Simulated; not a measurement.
**H_O (+1) in a 80-atom cell of GaBO3 (R-3c)**

Wanted: the geometry of H_O at charge +1 in GaBO3 (R-3c), and the states that it brings. We take a cell of 80 host atoms with 1 O taken out and 1 H put in.

Program: an electronic-structure code. Level of theory: plane-wave PAW DFT, PBEsol; relaxation and single points of a defect supercell at fixed charge in a uniform background. Results are calculated unless marked as measured.

**1. Set-up**

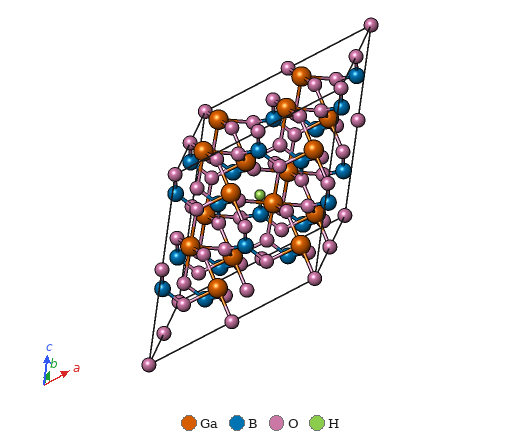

The cell as given, slightly off an axis (gallium orange, boron blue, oxygen pink, hydrogen green). Bonds to atoms that aren't drawn are left out. Some periodic images of atoms are drawn too.

The cell holds 80 atoms: 16 Ga, 16 B, 47 O and 1 H. Its edges and angles: a = 10.832 Å, b = 10.832 Å, c = 10.832 Å, α = 50.1°, β = 50.1°, γ = 50.1°. It derives from GaBO3 (space group R-3c). Nearest the centre at fractional (0.625, 0.474, 0.276): H46 at 0.00 Å, B63 at 1.38 Å, Ga72 at 1.99 Å, Ga41 at 1.99 Å, O77 at 2.39 Å, O25 at 2.39 Å, O68 at 2.75 Å, O28 at 2.75 Å. The cell carries charge +1.

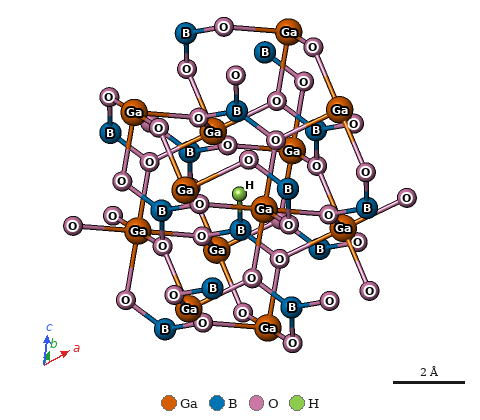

The atoms within 5 Å of the centre.

Screening for the image-charge correction: ε∞ = (3.90, 3.90, 3.48), ε0 = (10.39, 10.39, 11.08), from a response run on this crystal (DFPT, PBEsol) at that run's own cell.

The cell's shortest repeat is 9.2 Å.

**2. Relaxing the atoms, PBEsol**

Each atom starts 0.05 Å or so off its site in a random direction: a symmetric start keeps its symmetry, and would miss off-centre moves and Jahn–Teller distortions. Forces are taken at the zone centre alone. The cell holds 1 electron fewer than the neutral one, with a uniform background that keeps it neutral on the whole.

Input file qp1.relax_smeared/input.yaml:

```yaml
crystal:
  lattice:
    - [4.58490462, 2.64709591, 9.44984534]
    - [-4.58490462, 2.64709591, 9.44984534]
    - [0.0, -5.29419183, 9.44984534]
  atoms:
    - { symbol: Ga, position: [0.25, 0.25, 0.25] }
    - { symbol: Ga, position: [0.0, 0.0, 0.0] }
    - { symbol: B, position: [0.125, 0.125, 0.125] }
    - { symbol: B, position: [0.375, 0.375, 0.375] }
    - { symbol: O, position: [0.47446154, 0.27553846, 0.125] }
    - { symbol: O, position: [0.125, 0.47446154, 0.27553846] }
    - { symbol: O, position: [0.27553846, 0.125, 0.47446154] }
    - { symbol: O, position: [0.375, 0.02553846, 0.22446154] }
    - { symbol: O, position: [0.22446154, 0.375, 0.02553846] }
    - { symbol: O, position: [0.02553846, 0.22446154, 0.375] }
    - { symbol: Ga, position: [0.25, 0.25, 0.75] }
    - { symbol: Ga, position: [0.0, 0.0, 0.5] }
    - { symbol: B, position: [0.125, 0.125, 0.625] }
    - { symbol: B, position: [0.375, 0.375, 0.875] }
    - { symbol: O, position: [0.47446154, 0.27553846, 0.625] }
    - { symbol: O, position: [0.125, 0.47446154, 0.77553846] }
    - { symbol: O, position: [0.27553846, 0.125, 0.97446154] }
    - { symbol: O, position: [0.375, 0.02553846, 0.72446154] }
    - { symbol: O, position: [0.22446154, 0.375, 0.52553846] }
    - { symbol: O, position: [0.02553846, 0.22446154, 0.875] }
    - { symbol: Ga, position: [0.25, 0.75, 0.25] }
    - { symbol: Ga, position: [0.0, 0.5, 0.0] }
    - { symbol: B, position: [0.125, 0.625, 0.125] }
    - { symbol: B, position: [0.375, 0.875, 0.375] }
    - { symbol: O, position: [0.47446154, 0.77553846, 0.125] }
    - { symbol: O, position: [0.125, 0.97446154, 0.27553846] }
    - { symbol: O, position: [0.27553846, 0.625, 0.47446154] }
    - { symbol: O, position: [0.375, 0.52553846, 0.22446154] }
    - { symbol: O, position: [0.22446154, 0.875, 0.02553846] }
    - { symbol: O, position: [0.02553846, 0.72446154, 0.375] }
    - { symbol: Ga, position: [0.25, 0.75, 0.75] }
    - { symbol: Ga, position: [0.0, 0.5, 0.5] }
    - { symbol: B, position: [0.125, 0.625, 0.625] }
    - { symbol: B, position: [0.375, 0.875, 0.875] }
    - { symbol: O, position: [0.47446154, 0.77553846, 0.625] }
    - { symbol: O, position: [0.125, 0.97446154, 0.77553846] }
    - { symbol: O, position: [0.27553846, 0.625, 0.97446154] }
    - { symbol: O, position: [0.375, 0.52553846, 0.72446154] }
    - { symbol: O, position: [0.22446154, 0.875, 0.52553846] }
    - { symbol: O, position: [0.02553846, 0.72446154, 0.875] }
    - { symbol: Ga, position: [0.75, 0.25, 0.25] }
    - { symbol: Ga, position: [0.5, 0.0, 0.0] }
    - { symbol: B, position: [0.625, 0.125, 0.125] }
    - { symbol: B, position: [0.875, 0.375, 0.375] }
    - { symbol: O, position: [0.97446154, 0.27553846, 0.125] }
    - { symbol: H, position: [0.625, 0.47446154, 0.27553846] }
    - { symbol: O, position: [0.77553846, 0.125, 0.47446154] }
    - { symbol: O, position: [0.875, 0.02553846, 0.22446154] }
    - { symbol: O, position: [0.72446154, 0.375, 0.02553846] }
    - { symbol: O, position: [0.52553846, 0.22446154, 0.375] }
    - { symbol: Ga, position: [0.75, 0.25, 0.75] }
    - { symbol: Ga, position: [0.5, 0.0, 0.5] }
    - { symbol: B, position: [0.625, 0.125, 0.625] }
    - { symbol: B, position: [0.875, 0.375, 0.875] }
    - { symbol: O, position: [0.97446154, 0.27553846, 0.625] }
    - { symbol: O, position: [0.625, 0.47446154, 0.77553846] }
    - { symbol: O, position: [0.77553846, 0.125, 0.97446154] }
    - { symbol: O, position: [0.875, 0.02553846, 0.72446154] }
    - { symbol: O, position: [0.72446154, 0.375, 0.52553846] }
    - { symbol: O, position: [0.52553846, 0.22446154, 0.875] }
    - { symbol: Ga, position: [0.75, 0.75, 0.25] }
    - { symbol: Ga, position: [0.5, 0.5, 0.0] }
    - { symbol: B, position: [0.625, 0.625, 0.125] }
    - { symbol: B, position: [0.875, 0.875, 0.375] }
    - { symbol: O, position: [0.97446154, 0.77553846, 0.125] }
    - { symbol: O, position: [0.625, 0.97446154, 0.27553846] }
    - { symbol: O, position: [0.77553846, 0.625, 0.47446154] }
    - { symbol: O, position: [0.875, 0.52553846, 0.22446154] }
    - { symbol: O, position: [0.72446154, 0.875, 0.02553846] }
    - { symbol: O, position: [0.52553846, 0.72446154, 0.375] }
    - { symbol: Ga, position: [0.75, 0.75, 0.75] }
    - { symbol: Ga, position: [0.5, 0.5, 0.5] }
    - { symbol: B, position: [0.625, 0.625, 0.625] }
    - { symbol: B, position: [0.875, 0.875, 0.875] }
    - { symbol: O, position: [0.97446154, 0.77553846, 0.625] }
    - { symbol: O, position: [0.625, 0.97446154, 0.77553846] }
    - { symbol: O, position: [0.77553846, 0.625, 0.97446154] }
    - { symbol: O, position: [0.875, 0.52553846, 0.72446154] }
    - { symbol: O, position: [0.72446154, 0.875, 0.52553846] }
    - { symbol: O, position: [0.52553846, 0.72446154, 0.875] }
  host:
    repeats: [2, 2, 2]
    atoms:
      - { symbol: Ga, position: [0.5, 0.5, 0.5] }
      - { symbol: Ga, position: [0.0, 0.0, 0.0] }
      # ... 8 more atoms of the perfect host
total_charge: 1
basis:
  ecutwfc: 420
  xc_grid: 2
hamiltonian:
  xc: pbesol
kpoints:
  mp_grid: { grid: [1, 1, 1] }
scf:
  occupations: { method: fermi_dirac, width: 0.01 }
  max_iter: 60
output:
  forces: true
  charged_corrections:
    epsilon: [3.9, 3.9, 3.48]
    static_epsilon: [10.39, 10.39, 11.08]
    defect_position: [0.625, 0.474462, 0.275538]
relax:
  f_tol: 0.01
  max_steps: 80
  random_displacement: { amplitude: 0.05, seed: 3140 }
checkpoint:
  write: "../qp1.relax_smeared.run"
  compress: false
  write_wavefunctions: true
  write_every: 100000
```

Started as:

```console
> dft run input.yaml --threads 4 --pin off --max-ram 7536MiB --backend cpu --events-out ev --progress --plain --runs-dir out
```

Numbers of over 12 decimals in the logs are rounded to 6 here.

What it wrote:

```text
[... repeated set-up lines and file paths are left out, and long positions are rounded to six places ...]
Engine: dft, aarch64-unknown-linux-gnu
Pseudopotentials: kind: paw
Pseudopotential: Ga, paw, valence charge 13, recommended cutoff 420 eV (normal), Ga.paw
Pseudopotential: B, paw, valence charge 3, recommended cutoff 420 eV (normal), B.paw
Pseudopotential: O, paw, valence charge 6, recommended cutoff 420 eV (normal), O.paw
Pseudopotential: H, paw, valence charge 1, recommended cutoff 420 eV (normal), H.paw
Functional definition: PBEsol
  exchange = pbesol_x
  correlation = pbesol_c
Crystal: 80 atoms, lattice volume = 688.139 Å³
Basis set: ecut = 420 eV, 13447 PW (Γ), exchange–correlation on 150×150×150 points (8 copies of the dense FFT grid, shifted against one another)
Bands: 349, of which v1, the nominal top of the filled ones, is band 269 counted from 1 (268 counted from 0)
Symmetry: 1 space group operations
k-points: 1
Non-local potential: Ga, projectors of the file, l = 0: 2, l = 1: 2, l = 2: 3, l = 3: 1
Non-local potential: B, projectors of the file, l = 0: 2, l = 1: 2, l = 2: 1
Non-local potential: O, projectors of the file, l = 0: 2, l = 1: 2, l = 2: 1
Non-local potential: H, projectors of the file, l = 0: 2, l = 1: 1
PAW form: soft (Blöchl's): semilocal exchange-correlation on the pseudo side does not see the compensation charge
PAW frozen core: Ga, regenerated for the run's functional, and the local potential with it (the file was generated under x = pbe(κ = 0.804, μ = 0.219515), c = pbe(β = 0.066725))
PAW frozen core: B, regenerated for the run's functional, and the local potential with it (the file was generated under x = pbe(κ = 0.804, μ = 0.219515), c = pbe(β = 0.066725))
PAW frozen core: O, regenerated for the run's functional, and the local potential with it (the file was generated under x = pbe(κ = 0.804, μ = 0.219515), c = pbe(β = 0.066725))
PAW one-centre angular grid: Ga, 590 points (default); XC on 64 Gauss nodes
PAW one-centre angular grid: B, 110 points (default); XC on 64 Gauss nodes
PAW one-centre angular grid: O, 110 points (default); XC on 64 Gauss nodes
PAW one-centre angular grid: H, 110 points (default); XC on 64 Gauss nodes
Initial density: superposition of atomic densities (neutral atoms scaled as one to the charged cell's electrons: chi_scale 0, normalization atom), corrected by the library's trained network
Initial wavefunctions: pseudopotential atomic-orbital guess
Functional: x = pbesol(κ = 0.804, μ = 0.123457), c = pbesol(β = 0.046)
SCF iter   1: F=—  HF=-88767.009293 eV  |F-HF|=—  |Δ(HF+E_count)|=         —  Δρ=1.28e-2  dr2=1.07e0  ethr=1.77e-3  ⟨swp⟩=6.0  Hψ=1249  notcnv=0  defer=59
preconditioner: auto → Resta (q_TF=auto, 2.619 Å⁻¹)  ε∞=4.3  [insulator: Δε(μ)=3.789 eV  Ē_g=18.116 eV  σ=0.010 eV  W_gap=1.00  n_scr=210 (ndim 8)  ℏωp=32.8 eV  f_vac=0.000  D(μ)=0.00/eV (n_scr^D=0)  ε∞_Penn≈4.3]
SCF iter   2: F=—  HF=-88766.712016 eV  |F-HF|=—  |Δ(HF+E_count)|=   2.97e-1  Δρ=2.89e-3  dr2=1.19e-1  ethr=1.99e-4  ⟨swp⟩=2.0  Hψ=514  notcnv=0  defer=74
SCF iter   3: F=—  HF=-88766.678020 eV  |F-HF|=—  |Δ(HF+E_count)|=   3.40e-2  Δρ=1.46e-3  dr2=2.90e-2  ethr=2.21e-5  ⟨swp⟩=3.0  Hψ=506  notcnv=0  defer=74
SCF iter   4: F=—  HF=-88766.670501 eV  |F-HF|=—  |Δ(HF+E_count)|=   7.52e-3  Δρ=5.92e-4  dr2=1.73e-3  ethr=5.40e-6  ⟨swp⟩=3.0  Hψ=509  notcnv=0  defer=74
SCF iter   5: F=—  HF=-88766.671281 eV  |F-HF|=—  |Δ(HF+E_count)|=   7.80e-4  Δρ=2.06e-4  dr2=2.62e-4  ethr=3.22e-7  ⟨swp⟩=2.0  Hψ=574  notcnv=0  defer=74
SCF iter   6: F=—  HF=-88766.671206 eV  |F-HF|=—  |Δ(HF+E_count)|=   7.50e-5  Δρ=5.01e-5  dr2=1.75e-5  ethr=4.87e-8  ⟨swp⟩=2.0  Hψ=490  notcnv=0  defer=74
SCF iter   7: F=—  HF=-88766.671208 eV  |F-HF|=—  |Δ(HF+E_count)|=   1.72e-6  Δρ=2.87e-5  dr2=4.16e-6  ethr=4.65e-10  ⟨swp⟩=4.0  Hψ=1112  notcnv=0
SCF iter   8: F=-88766.671207 eV  HF=-88766.671207 eV  |F-HF|=1.39e-7  |Δ(HF+E_count)|=   5.46e-7  Δρ=8.48e-6  dr2=3.67e-7  ethr=4.65e-10  ⟨swp⟩=4.0  Hψ=1092  notcnv=0
SCF 1 converged in 8 iterations: F = -88766.671207 eV  dr2 = 3.67e-7
  greatest PAW one-centre occupation: 0.998 electrons in one spin orbital (limit 2), on the Ga atom at site 70 (counted from 0), in its partial waves of l = 2
relax step   1: F+E_penalty+E_count = -88766.67120700 eV  Δ(F+E_penalty+E_count) = +0.000e0 eV  max|allowed force component| = 3.260e0 eV/Å  Δτ_max = 0.0000 Å  (8 SCF iters, dr2 threshold 2.50e-6 eV, accepted)
[... the SCF cycles and remarks between the steps are left out from here to the last step ...]
relax step   2: F+E_penalty+E_count = -88768.88236137 eV  Δ(F+E_penalty+E_count) = -2.211e0 eV  max|allowed force component| = 1.456e0 eV/Å  Δτ_max = 0.0930 Å  (6 SCF iters, dr2 threshold 1.00e-4 eV, accepted)
relax step   3: F+E_penalty+E_count = -88769.54919277 eV  Δ(F+E_penalty+E_count) = -6.668e-1 eV  max|allowed force component| = 3.306e-1 eV/Å  Δτ_max = 0.2000 Å  (6 SCF iters, dr2 threshold 1.00e-4 eV, accepted)
relax step   4: F+E_penalty+E_count = -88769.59544623 eV  Δ(F+E_penalty+E_count) = -4.625e-2 eV  max|allowed force component| = 7.924e-1 eV/Å  Δτ_max = 0.2000 Å  (7 SCF iters, dr2 threshold 6.83e-6 eV, accepted)
relax step   5: F+E_penalty+E_count = -88769.63764287 eV  Δ(F+E_penalty+E_count) = -4.220e-2 eV  max|allowed force component| = 1.508e-1 eV/Å  Δτ_max = 0.0631 Å  (5 SCF iters, dr2 threshold 3.92e-5 eV, accepted)
relax step   6: F+E_penalty+E_count = -88769.64195518 eV  Δ(F+E_penalty+E_count) = -4.312e-3 eV  max|allowed force component| = 1.947e-2 eV/Å  Δτ_max = 0.0138 Å  (5 SCF iters, dr2 threshold 1.42e-6 eV, accepted)
SCF iter   1: F=—  HF=-88769.641066 eV  |F-HF|=—  |Δ(HF+E_count)|=         —  Δρ=3.33e-4  dr2=2.79e-4  ethr=6.00e-7  ⟨swp⟩=4.0  Hψ=843  notcnv=0  defer=75
SCF iter   2: F=—  HF=-88769.640990 eV  |F-HF|=—  |Δ(HF+E_count)|=   7.65e-5  Δρ=1.63e-4  dr2=6.67e-5  ethr=5.19e-8  ⟨swp⟩=2.0  Hψ=411  notcnv=0  defer=75
SCF iter   3: F=—  HF=-88769.642102 eV  |F-HF|=—  |Δ(HF+E_count)|=   1.11e-3  Δρ=2.51e-5  dr2=3.14e-6  ethr=1.24e-8  ⟨swp⟩=2.0  Hψ=485  notcnv=0  defer=75
SCF iter   4: F=—  HF=-88769.642102 eV  |F-HF|=—  |Δ(HF+E_count)|=   5.49e-9  Δρ=1.07e-5  dr2=6.18e-7  ethr=5.83e-10  ⟨swp⟩=2.0  Hψ=541  notcnv=0  defer=75
SCF iter   5: F=—  HF=-88769.642102 eV  |F-HF|=—  |Δ(HF+E_count)|=   3.04e-8  Δρ=4.36e-6  dr2=1.09e-7  ethr=1.15e-10  ⟨swp⟩=2.0  Hψ=529  notcnv=0  defer=75
SCF iter   6: F=-88769.642102 eV  HF=-88769.642102 eV  |F-HF|=7.04e-9  |Δ(HF+E_count)|=  8.59e-10  Δρ=1.46e-6  dr2=1.22e-8  ethr=1.86e-11  ⟨swp⟩=3.0  Hψ=891  notcnv=0
SCF 7 converged in 6 iterations: F = -88769.642102 eV  dr2 = 1.22e-8
relax step   7: F+E_penalty+E_count = -88769.64210239 eV  Δ(F+E_penalty+E_count) = -1.472e-4 eV  max|allowed force component| = 3.785e-3 eV/Å  Δτ_max = 0.0024 Å  (6 SCF iters, accepted)
NSCF: frozen V_eff on 1 k-points
the band table was solved once a step of the walk had ended and its energy, with any forces and stress, was formed, with the checks that follow a solve (1311 applications of the Hamiltonian). They found nothing against the state; [...]
SCF converged after 6 iterations
Free energy (F): -88769.642102 eV
Harris-Foulkes:  -88769.642102 eV  (|F-HF|=7.04e-9)
Internal energy: -88769.642102 eV  (E = F + TS)
E sigma→0 (E₀):  -88769.642102 eV
Fermi energy:    9.605394 eV
--- Per-component energies (eV) ---
  E_band       = -620.341758
  E_kinetic    = 10926.618491
  E_local      = -44507.670928  (includes V_loc(G=0)·N_el)
  E_nonlocal   = 9441.214312
  E_hartree    = 19025.380497
  E_xc         = -4986.430288
  E_vxc        = -5883.052958  (∫ρ·V_xc dr)
  E_paw        = -39773.517817  (= ΣΔE_a)
  E_vpaw       = -8648.329403  (= ΣTr[D̂ρ^β])
  E_aug_tail   = 0.115083  (compensation charges beyond the density's cutoff)
  E_ewald      = -38911.053003
  E_core_change = 15.701552  (= ΣΔE_core)
  E_smearing   = -0.000000  (= −TS)
  E_closure    = 0.000000  (closes the sum)
  E_deformation_potential = 16.979374  (in the stress; not in F)
  Σ components = -88769.642102   (vs F -88769.642102, Δ=0.00e0)
--- Forces (eV/Å), atoms counted from 1 ---
  atom   1  Ga    -0.00027505     0.00015926     0.00060410
  atom   2  Ga     0.00021268     0.00085224    -0.00160349
  [... 22 atoms left out ...]
  atom  25  O      0.00122568    -0.00091845     0.00035589
  [... 1 atom left out ...]
  atom  27  O     -0.00006765     0.00021913    -0.00036689
  atom  28  O     -0.00010812     0.00005878     0.00118231
  [... 12 atoms left out ...]
  atom  41  Ga     0.00097043     0.00046165    -0.00136823
  [... 3 atoms left out ...]
  atom  45  O      0.00074159     0.00009760    -0.00063733
  atom  46  H      0.00086953    -0.00100882     0.00024724
  [... 16 atoms left out ...]
  atom  63  B     -0.00225478     0.00378475     0.00022005
  [... 4 atoms left out ...]
  atom  68  O     -0.00064380     0.00117520    -0.00117502
  [... 3 atoms left out ...]
  atom  72  Ga    -0.00059714    -0.00069163     0.00188969
  [... 4 atoms left out ...]
  atom  77  O      0.00021413    -0.00162311    -0.00028626
  [... 3 atoms left out ...]
  max |Σ_I F_I| component: 4.42e-5 eV/Å
--- Charged-cell corrections in eV (Makov–Payne, q = +1.000 e, ε = [10.390, 10.390, 11.080]) ---
  F (periodic)     = -88769.642102  (uncorrected; the corrections below are reported, never added to it)
  E_corr1          = +0.220341  (monopole, q²α_M/2ε̄L, of the cell on which ε is isotropic)
  F Makov-Payne    = -88769.421762  (F + E_corr1; no measured alignment; for a localised charge, not one spread in a band: unchecked)
  no potential alignment in this run, which stands beside a crystal: run the host's input off dft write-host-input, and read the two finished runs by dft place-levels (neither reads a slab, a wire or a sheet, whose cell leaves a vacuum)
--- Band table (eV) ---
  k-point 0: bands = ["-12.4275", "-11.8547", "-11.7383", "-11.5351", [... 341 left out ...] "20.2726", "20.5240", "20.5829", "20.7087"]
--- Relaxed structure (7 steps of the walk, 7 accepted, 0 SCFs on fresh bases) ---
  F+E_penalty+E_count = -88769.64210239 eV   max|allowed force component| = 3.785e-3 eV/Å
  atoms:
    - { symbol: Ga, position: [0.249001, 0.249378, 0.252600] }
    - { symbol: Ga, position: [0.002601, -0.002164, -0.003642] }
    [... 22 atoms left out ...]
    - { symbol: O, position: [0.474155, 0.778389, 0.122413] }
    [... 1 atom left out ...]
    - { symbol: O, position: [0.279181, 0.626297, 0.472733] }
    - { symbol: O, position: [0.383221, 0.525796, 0.224199] }
    [... 12 atoms left out ...]
    - { symbol: Ga, position: [0.761605, 0.230197, 0.243731] }
    [... 3 atoms left out ...]
    - { symbol: O, position: [0.970692, 0.277386, 0.123815] }
    - { symbol: H, position: [0.624918, 0.495923, 0.254188] }
    [... 16 atoms left out ...]
    - { symbol: B, position: [0.624929, 0.634226, 0.115881] }
    [... 4 atoms left out ...]
    - { symbol: O, position: [0.866660, 0.525909, 0.224307] }
    [... 3 atoms left out ...]
    - { symbol: Ga, position: [0.488279, 0.506387, 0.519888] }
    [... 4 atoms left out ...]
    - { symbol: O, position: [0.775710, 0.627692, 0.971725] }
    [... 3 atoms left out ...]
```

Elapsed: 39 s, on 4 threads of Arm Neoverse V2, shared host; peak memory 1.3 GiB; 2.4 min of CPU time.

Relaxation path:

| step | energy less that of the first step (eV) | largest force component (eV/Å) |
| --- | --- | --- |
| 1 | 0.0000 | 3.2601 |
| 2 | -2.2112 | 1.4558 |
| 3 | -2.8780 | 0.3306 |
| 4 | -2.9242 | 0.7924 |
| 5 | -2.9664 | 0.1508 |
| 6 | -2.9707 | 0.0195 |
| 7 | -2.9709 | 0.0038 |

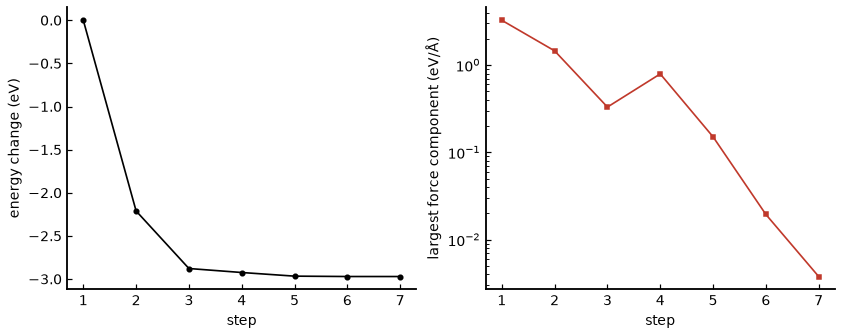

Energy and largest force along the relaxation.

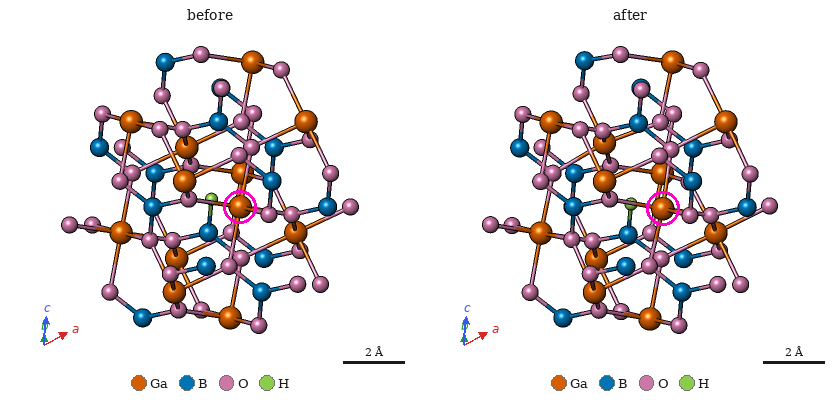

Before and after: the atoms that start within 5 Å of the centre. Ga41, which moves most, is ringed if it is among them.

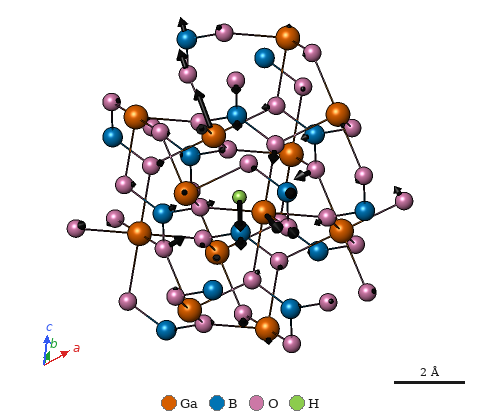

Displacements in the relaxation from the typed sites near the centre, exaggerated, the mean shift taken out; the longest in the cell stands for 0.20 Å.

The atoms that moved most (Å, from the sites as typed, ahead of the random displacement, the mean shift of all atoms taken out):

```csv
atom,dx,dy,dz,length
Ga41,0.149,0.005,-0.137,0.202
Ga72,-0.078,-0.126,0.137,0.202
H46,-0.094,0.163,0.000,0.188
O48,0.071,-0.003,-0.065,0.096
O38,-0.033,-0.063,0.065,0.096
O28,0.041,0.017,0.077,0.089
O68,-0.035,-0.027,-0.077,0.089
B63,-0.038,0.066,0.000,0.076
```

The largest force component ends at 0.0038 eV/Å, within the tolerance of 0.01 eV/Å. The energy fell by 2.97 eV, counted from the randomly displaced start.

Neighbours of H46 at the end:

```csv
atom,distance (Å)
B63,1.268
O25,2.245
O77,2.245
Ga72,2.285
Ga41,2.286
O28,2.633
O68,2.634
O27,2.784
O45,2.784
O49,2.802
O70,2.802
```

(Continued in part 2 of 2.)

[Logs are printed without paths, hosts, clocks, repeated set-up lines and the standing remarks that a program may print on its own settings, such as how far it seeks lower states.]

[Hosts, paths, dates, database ids (printed as entryN), source tags and the programs' standing remarks are cut or masked in the printed files.]

[A defect's name tells the site on which it was built; relaxed atoms can leave that site.]

[For some hosts the program warned that the k-mesh of the response run may be too coarse for force constants and the static dielectric constant; such warnings are not shown here.]
